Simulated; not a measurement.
# Al₃Nb seen along its three axes

Al₃Nb, tetragonal, space group I4/mmm (No. 139); a = 3.834 Å and c = 8.576 Å. This is the relaxed structure, by r²SCAN.

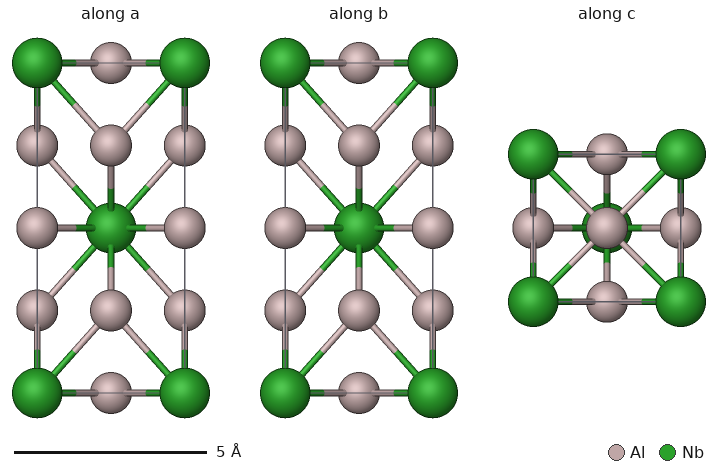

Down c the outline of the cell is a square, 3.83 Å on a side. The other two views show the cell's height c = 8.58 Å.

Atoms that lie behind one another merge in such a view: the 23 balls drawn show at 15 places down a, 15 places down b and 9 places down c.

The run says nothing on whether this crystal structure is the stable one.

Run time: 21 s on 4 threads of Arm Neoverse V2, shared host (cell relaxation, r2SCAN, NbAl3, 4 atoms, k-mesh 14×14×14, cutoff 500 eV).
